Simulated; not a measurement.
**Energy of MnRu along an even scaling of the cell**

System: MnRu (P-6m2, 2 atoms in the cell).
Method: Kohn-Sham DFT of a periodic cell, LDA, all-electron LAPW, scalar-relativistic, spin-polarised.

The 7 runs differ only in the geometry, by an even scaling of the cell at fixed fractional positions. The structure derives from a Materials Project entry.

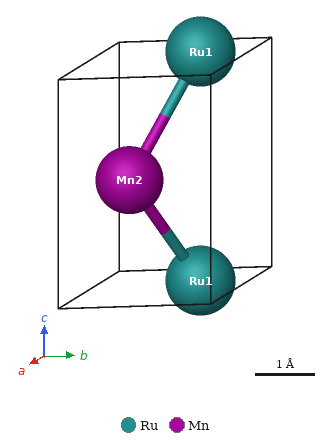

Figure 1. The structure of run 4 (ball-and-stick view of the cell of the calculation, seen slightly off an axis; atoms are numbered from 1 in the order of the input). An atom can appear more than once, as a periodic image.

## Input of run 4
```yaml
crystal:
  lattice:
    - [2.6252191426, 0.0, 0.0]
    - [-1.3126095713, 2.273506468, 0.0]
    - [0.0, 0.0, 4.06550715]
  atoms:
    - { symbol: Ru, position: [0.3333333333, 0.6666666667, 0.0], spin: 1.0 }
    - { symbol: Mn, position: [0.6666666667, 0.3333333333, 0.5], spin: 4.0 }
kpoints:
  mp_grid: { grid: [12, 12, 7] }
scf:
  occupations: { method: fermi_dirac, width: 0.05 }
hamiltonian:
  xc: lda
  pseudopotentials: { kind: all_electron, lapw: { basis_error: 0.001 } }
magnetization:
  spin_polarized: true
output:
  forces: true
  stress: true
  eigenvalues: true
```

Command:
```bash
dft run input.yaml --threads 2 --pin off --max-ram 6144MiB --backend cpu --events-out ev --progress --plain --runs-dir out
```

Lattice vectors (Å) and fractional positions of run 4:
```
   2.625219    0.000000    0.000000
  -1.312610    2.273506    0.000000
   0.000000    0.000000    4.065507
Ru  0.333333  0.666667  0.000000
Mn  0.666667  0.333333  0.500000
```

Run 6 differs from it as follows:
```diff
-    - [2.6252191426, 0.0, 0.0]
-    - [-1.3126095713, 2.273506468, 0.0]
-    - [0.0, 0.0, 4.06550715]
+    - [2.6597654614, 0.0, 0.0]
+    - [-1.3298827307, 2.3034244577, 0.0]
+    - [0.0, 0.0, 4.1190068003]
```

## Results, with one run withheld

| run | volume per atom (Å³) | free energy per atom, from the lowest run given (meV) | pressure (GPa) |
| --- | --- | --- | --- |
| 1 | 11.404 | 8.79 | 9.79 |
| 2 | 11.647 | 0.00 | 1.97 |
| 3 | 11.890 | 2.40 | −5.01 |
| 4 | 12.132 | 14.78 | −11.22 |
| 5 | 12.375 | 36.04 | −16.74 |
| 6 | 12.618 | ? | ? |
| 7 | 12.860 | 101.36 | −26.02 |

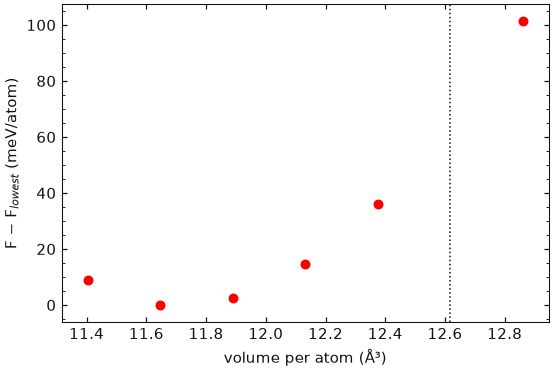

Figure 2. Free energy per atom of the runs given; the dotted line marks run 6.

What should run 6 give?

A cubic polynomial in V^(−2/3) (the Birch–Murnaghan form), fitted to the 6 runs given, misses them by at most 0.02 meV per atom. With x = V^(−2/3) − 0.19041 Å⁻², it reads F = 8.7264 − 5224.4 x + 7.4308e+05 x² + 1.177e+06 x³ (meV per atom). At run 6 it gives 65.26 meV per atom, and the run itself gives 65.19. The slope of the fit gives a pressure −dF/dV of −21.68 GPa there, and the run prints −21.66 GPa. The fit has its minimum at 11.712 Å³ per atom, where V d²F/dV² gives 345 GPa. Cell shape and fractional positions are held, so this is the stiffness under even scaling; the relaxed bulk modulus wasn't computed.

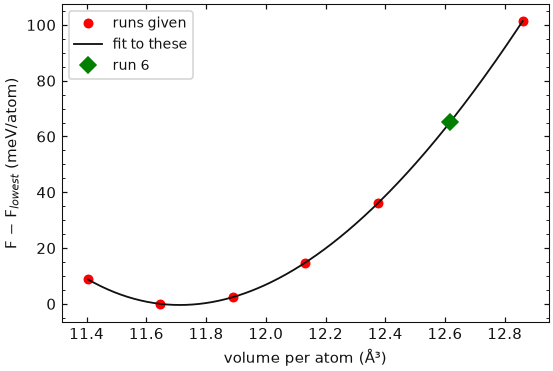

Figure 3. The fit and the withheld run.

## Output, shortened to warnings, some set-up lines, iterations and results (run 6)
```
WARN: the starting moments were not kept: the SCF closed with an absolute magnetisation of 7.8e-6 μB, where they sum to 5 μB in size (2 sites). That is at most 0.1 of that sum. Measured as dr2_m measures the in/out step, that magnetisation stands 9.9e-12 eV from none, at or under the dr2_threshold of 1.0e-7 eV: it is no larger than a step whose dr2_m would equal this threshold. The system may …
Basis set: ecut = 290.4873849730488 eV, 287 PW (Γ), exchange–correlation at level 2
Symmetry: 12 space group operations
k-points: 76 of 1008 (time reversal used)
Initial density: superposition of atomic densities (chi_scale 0.1, normalization cell)
[...]
SCF iter   1: F=—  HF=-154645.727043 eV  |F-HF|=—  |Δ(HF+E_count)|=         —  Δρ=1.01e-1 (↑9.52e-2 ↓1.01e-1)  dr2=1.10e0  dr2_m=2.09e0  M=1.067 μB ∫|m|=1.350 μB  β_m=0.30  …
SCF iter   2: F=—  HF=-154645.756335 eV  |F-HF|=—  |Δ(HF+E_count)|=   2.93e-2  Δρ=7.78e-2 (↑7.24e-2 ↓7.78e-2)  dr2=4.87e-1  dr2_m=1.26e0  M=0.848 μB ∫|m|=1.084 μB  β_m=0.65  …
SCF iter   3: F=—  HF=-154645.879795 eV  |F-HF|=—  |Δ(HF+E_count)|=   1.23e-1  Δρ=2.80e-2 (↑1.54e-2 ↓2.80e-2)  dr2=1.18e0  dr2_m=1.90e-2  M=0.117 μB ∫|m|=0.236 μB  β_m=0.57  …
SCF iter   4: F=—  HF=-154645.489815 eV  |F-HF|=—  |Δ(HF+E_count)|=         —  Δρ=1.81e-2 (↑1.81e-2 ↓1.11e-2)  dr2=6.24e-1  dr2_m=5.43e-3  M=0.044 μB ∫|m|=0.104 μB  β_m=0.47  …
SCF iter   5: F=—  HF=-154645.488760 eV  |F-HF|=—  |Δ(HF+E_count)|=   1.06e-3  Δρ=6.78e-3 (↑6.78e-3 ↓2.31e-3)  dr2=4.26e-2  dr2_m=2.82e-3  M=0.032 μB ∫|m|=0.079 μB  β_m=0.58  …
SCF iter   6: F=—  HF=-154645.492360 eV  |F-HF|=—  |Δ(HF+E_count)|=   3.60e-3  Δρ=1.87e-3 (↑1.87e-3 ↓1.09e-3)  dr2=2.98e-4  dr2_m=4.51e-4  M=0.012 μB ∫|m|=0.032 μB  β_m=0.60  …
SCF iter   7: F=—  HF=-154645.492447 eV  |F-HF|=—  |Δ(HF+E_count)|=   8.71e-5  Δρ=5.68e-4 (↑2.28e-4 ↓5.68e-4)  dr2=2.98e-4  dr2_m=1.58e-5  M=0.000 μB ∫|m|=0.004 μB  β_m=0.68  …
SCF iter   8: F=—  HF=-154645.492432 eV  |F-HF|=—  |Δ(HF+E_count)|=   1.53e-5  Δρ=2.39e-4 (↑2.11e-4 ↓2.39e-4)  dr2=1.44e-4  dr2_m=8.48e-7  M=-0.000 μB ∫|m|=0.001 μB  β_m=0.79 …
SCF iter   9: F=—  HF=-154645.492430 eV  |F-HF|=—  |Δ(HF+E_count)|=   1.42e-6  Δρ=3.07e-5 (↑2.23e-5 ↓3.07e-5)  dr2=2.00e-6  dr2_m=8.89e-9  M=0.000 μB ∫|m|=0.000 μB  β_m=0.78  …
SCF iter  10: F=—  HF=-154645.492431 eV  |F-HF|=—  |Δ(HF+E_count)|=   1.40e-7  Δρ=4.43e-6 (↑4.43e-6 ↓2.95e-6)  dr2=2.88e-9  dr2_m=2.88e-9  M=0.000 μB ∫|m|=0.000 μB  β_m=0.77  …
SCF iter  11: F=—  HF=-154645.492431 eV  |F-HF|=—  |Δ(HF+E_count)|=  6.40e-10  Δρ=9.80e-7 (↑7.52e-7 ↓9.80e-7)  dr2=5.17e-11  dr2_m=1.52e-10  M=0.000 μB ∫|m|=0.000 μB  …
SCF iter  12: F=—  HF=-154645.492431 eV  |F-HF|=—  |Δ(HF+E_count)|=   1.25e-9  Δρ=6.37e-7 (↑6.37e-7 ↓2.47e-7)  dr2=4.74e-10  dr2_m=1.29e-11  M=-0.000 μB ∫|m|=0.000 μB  …
SCF iter  13: F=-154645.492431 eV  HF=-154645.492431 eV  |F-HF|=1.05e-9  |Δ(HF+E_count)|=  2.04e-10  Δρ=4.61e-7 (↑4.61e-7 ↓3.29e-7)  dr2=4.14e-10  dr2_m=1.46e-12  M=-0.000 μB …
SCF 1 converged in 13 iterations: F = -154645.492431 eV  dr2 = 4.14e-10
WARN: the starting moments were not kept: the SCF closed with an absolute magnetisation of 7.8e-6 μB, where they sum to 5 μB in size (2 sites). That is at most 0.1 of that sum. Measured as dr2_m measures the in/out step, that magnetisation stands 9.9e-12 eV from none, at or under the dr2_threshold …
SCF converged after 13 iterations
Magnetization: -0.0000 μB (23.5000 up, 23.5000 down)
Absolute magnetization: 0.0000 μB (∫|ρ↑−ρ↓|)
Spin contamination: 0.0000 ħ² per cell (⟨S²⟩ above its minimum at these occupations)
Per-site moments (μB) at R_I (Å): [(1.700449161035067e-6, 1.3035250701893573), (-5.9683204121085964e-6, 1.265457509571666)]
Free energy (F): -154645.492431 eV
Harris-Foulkes:  -154645.492431 eV  (|F-HF|=1.05e-9)
Internal energy: -154645.475222 eV  (E = F + TS)
E sigma→0 (E₀):  -154645.483826 eV
Entropy (-TS):   -0.017208 eV (-8.604 meV/atom)
Fermi energy:    22.083065 eV
--- Per-component energies (eV) ---
  E_band       = -5199.757104
  E_kinetic    = 159895.772696
  E_xc         = -4882.679243
  E_electrostatic = -309658.568676  (all electrons and nuclei)
  E_smearing   = -0.017208  (= −TS)
  E_closure    = 0.000000  (closes the sum)
  E_atoms      = -154624.324343  (free atoms, spherical and without spin; not in F)
[...]
```

Warnings of the run: some starting moments were not kept.

Time and hardware: 7 timed runs behind this (LDA single point; inputs of 2 atoms) took 54 to 64 s of wall time each (median 60 s), on 2 threads of Arm Neoverse V1. The hosts were shared, so the times are rough. The program was a development build.
